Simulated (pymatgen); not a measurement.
# X-ray and neutron powder patterns of LiCaGaF₆

LiCaGaF₆ in the trigonal space group P3̄1c; a = 5.170 Å and c = 9.878 Å (computed by DFT). Both patterns were computed from this one structure by kinematic theory, for Co Kα radiation (1.7903 Å) and neutrons of 1.909 Å (nuclear scattering alone). The axis d doesn’t depend on the wavelength, so lines of the same planes stand at the same place.

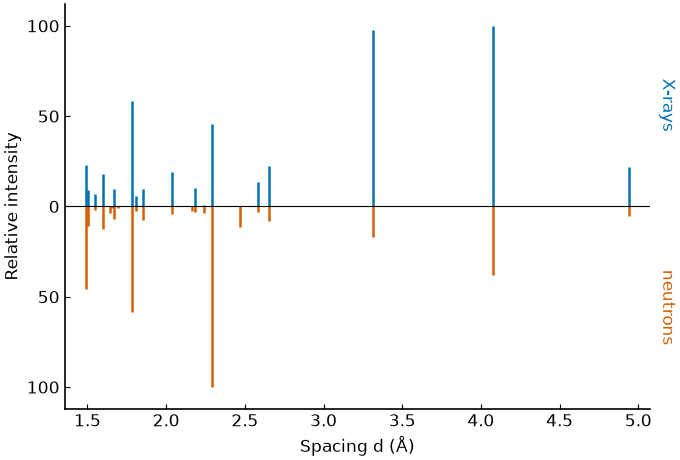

In the range that both cover, (101) (d = 4.078 Å) is the strongest line with X-rays and (112) (d = 2.290 Å) with neutrons. (112) goes from 45 % with X-rays to 100 % with neutrons. (102) goes from 98 % with X-rays to 17 % with neutrons. X-rays scatter from electrons, so Ga with 31 of them outweighs Li with 3, and the atoms' scattering falls off towards small d. Neutrons scatter from nuclei, without such a fall-off, and with scattering lengths that have nothing to do with the number of electrons: 7.3 fm for Ga, 4.7 fm for Ca, 5.7 fm for F and −1.9 fm for Li. The negative sign of Li means a phase opposite to that of the other nuclei. The X-ray pattern was computed with B factors of 0.6 to 1.0 Å², the neutron pattern with B factors of 1.1 to 2.0 Å². Both patterns are scaled to their strongest line in the range shown; lines under about 0.5 % are missing. The run says nothing on whether this crystal structure is the stable one.

Wall times of the underlying runs (pymatgen, LiCaGaF6), all on 1 thread of Intel Xeon 6975P-C (Granite Rapids), shared host:

| run | wall time |
| --- | --- |
| X-ray powder pattern | 1.3 s |
| neutron powder pattern | 1.4 s |
